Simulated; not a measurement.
**CH₅FSeSi: reading failed and doubtful runs**

Aim: try 3 inputs for CH₅FSeSi as typed, read how each ends, and find what has to change.

The runs use an electronic-structure code, Gaussian basis; the settings change from run to run.

**1. The geometry**

The structure was relaxed beforehand with PBE0-D4 in a triple-zeta def2 set.

SMILES `C[Se][SiH2]F`, 9 atoms, charge 0, spin multiplicity 1.

Atoms are counted from 1 here; the program's logs count them from 0.

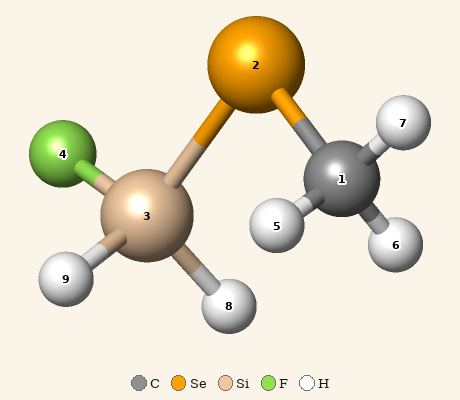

The geometry (carbon grey, selenium orange, silicon light orange, fluorine green, hydrogen white); atoms are numbered from 1 in the order of the file.

**2. Try 1**

in.yaml reads:

```yaml
crystal:
  periodic: [false, false, false]
  atoms:
    - {symbol: C, position_ang: [0.332217, 1.536272, 0.082475]}
    - {symbol: Se, position_ang: [1.070773, -0.021794, 1.018625]}
    - {symbol: Si, position_ang: [-0.275186, -1.477501, -0.062014]}
    - {symbol: F, position_ang: [0.046276, -2.940477, 0.491004]}
    - {symbol: H, position_ang: [0.509986, 1.458926, -0.988528]}
    - {symbol: H, position_ang: [-0.730996, 1.639261, 0.291516]}
    - {symbol: H, position_ang: [0.862915, 2.401286, 0.475041]}
    - {symbol: H, position_ang: [-1.705436, -1.178748, 0.199067]}
    - {symbol: H, position_ang: [-0.022147, -1.463625, -1.524388]}
basis:
  gaussian: {orbitals: aug-cc-pVTZ, nuclear_model: gaussian}
total_charge: 1
magnetization: {spin_polarized: true, initial_magnetization: 1}
hamiltonian: {xc: {name: PBE1PBE}}
output: {forces: true}
```

Launch:

```sh
> dft run in.yaml --threads 4 --pin off --events-out ev --progress --plain --max-ram 10444MiB
```

Standard output:

```text
Error: YAML parse error: error: line 17 column 19: hamiltonian.xc: no functional is named "PBE1PBE"; the names, which are not case-sensitive, are SVWN5, SPW92, PBE, PBE0, PBEsol, revPBE, revPBE0, RPBE, rPW86-PBE, HSE06, wPBEh, LC-wPBE, HISS, HF, BLYP, B3LYP, B3LYP5, BHLYP, CAM-B3LYP, r2SCAN, r2SCANh, r2SCAN0, r2SCAN50, B97, wB97, wB97X, wB97X-V, B97M-V, wB97M-V, B2PLYP, B2GP-PLYP, PBE0-DH, PBE-QIDH
  --> <input>:17:19
   |
15 | total_charge: 1
16 | magnetization: {spin_polarized: true, initial_magnetization: 1}
17 | hamiltonian: {xc: {name: PBE1PBE}}
   |                   ^ hamiltonian.xc: no functional is named "PBE1PBE"; the names, which are not case-sensitive, are SVWN5, SPW92, PBE, PBE0, PBEsol, revPBE, revPBE0, RPBE, rPW86-PBE, HSE06, wPBEh, LC-wPBE, HISS, HF, BLYP, B3LYP, B3LYP5, BHLYP, CAM-B3LYP, r2SCAN, r2SCANh, r2SCAN0, r2SCAN50, B97, wB97, wB97X, wB97X-V, B97M-V, wB97M-V, B2PLYP, B2GP-PLYP, PBE0-DH, PBE-QIDH
18 | output: {forces: true}
   |
```

Wall time 0.05 s (4 threads of Arm Neoverse V1, shared host).

**Diagnosis.** The program refused the input. The method's name isn't one that the program takes here. It also asks for charge 1 and multiplicity 2, another species or state than the molecule above. To mend it, name a functional that the program knows, and set charge and spin to those of the species named.

**3. Try 2**

in.yaml reads:

```yaml
crystal:
  periodic: [false, false, false]
  atoms:
    - {symbol: Xx, position_ang: [0.332217, 1.536272, 0.082475]}
    - {symbol: Se, position_ang: [1.070773, -0.021794, 1.018625]}
    - {symbol: Si, position_ang: [-0.275186, -1.477501, -0.062014]}
    - {symbol: F, position_ang: [0.046276, -2.940477, 0.491004]}
    - {symbol: H, position_ang: [0.509986, 1.458926, -0.988528]}
    - {symbol: H, position_ang: [-0.730996, 1.639261, 0.291516]}
    - {symbol: H, position_ang: [0.862915, 2.401286, 0.475041]}
    - {symbol: H, position_ang: [-1.705436, -1.178748, 0.199067]}
    - {symbol: H, position_ang: [-0.022147, -1.463625, -1.524388]}
basis:
  gaussian: {orbitals: x2c-TZVPPall}
magnetization: {spin_polarized: true, initial_magnetization: 0}
hamiltonian: {xc: {name: BLYP}, dispersion: d3bj}
output: {forces: true}
```

Same command.

Standard output:

```text
Error: YAML parse error: error: line 4 column 16: `Xx` is not an element symbol (H … Og, case-exact)
 --> <input>:4:16
  |
2 |   periodic: [false, false, false]
3 |   atoms:
4 |     - {symbol: Xx, position_ang: [0.332217, 1.536272, 0.082475]}
  |                ^ `Xx` is not an element symbol (H … Og, case-exact)
5 |     - {symbol: Se, position_ang: [1.070773, -0.021794, 1.018625]}
6 |     - {symbol: Si, position_ang: [-0.275186, -1.477501, -0.062014]}
  |
```

It took 0.05 s on 4 threads of Arm Neoverse V1, shared host.

What is wrong: Refused before any calculation. An element symbol is wrong. To mend it, correct the symbol.

**4. Try 3**

in.yaml reads:

```yaml
crystal:
  periodic: [false, false, false]
  atoms:
    - {symbol: C, position_ang: [0.332217, 1.536272, 0.082475]}
    - {symbol: Se, position_ang: [1.070773, -0.021794, 1.018625]}
    - {symbol: Si, position_ang: [-0.275186, -1.477501, -0.062014]}
    - {symbol: F, position_ang: [0.046276, -2.940477, 0.491004]}
    - {symbol: H, position_ang: [0.509986, 1.458926, -0.988528]}
    - {symbol: H, position_ang: [-0.730996, 1.639261, 0.291516]}
    - {symbol: H, position_ang: [0.862915, 2.401286, 0.475041]}
    - {symbol: H, position_ang: [-1.705436, -1.178748, 0.199067]}
    - {symbol: H, position_ang: [-0.022147, -1.463625, -1.524388]}
basis:
  gaussian: {orbitals: cc-pVDZ}
hamiltonian: {xc: {name: HF}}
correlation: {method: mp2, frozen_orbitals: {C: 0}}
output: {forces: true}
```

Launched as before.

Standard output:

```text
Functional definition: HF
  name "HF"
  cite "Fock, Z. Phys. 61, 126 (1930) doi:10.1007/BF01340294"
  parent pbe
  exchange = exact_x
  correlation = 0
Error: "frozen_orbitals" has no count for Se
```

It took 0.05 s on 4 threads of Arm Neoverse V1, shared host.

**Diagnosis.** The program refused the input. Frozen orbitals are typed for one element alone, and the program wants a count for each. To mend it, leave frozen_orbitals out, or give every element a count that its core really has.

**5. How the tries ended**

| try | level | ended | cause | time |
| --- | --- | --- | --- | --- |
| 1 | PBE1PBE/aug-cc-pVTZ | refused | the method's name isn't one that the program takes here | 0.05 s |
| 2 | BLYP/x2c-TZVPPall | refused | an element symbol is wrong | 0.05 s |
| 3 | MP2/cc-pVDZ | refused | frozen orbitals are typed for one element alone, and the program wants a count for each | 0.05 s |

3 refused. A refusal costs next to no computing time.
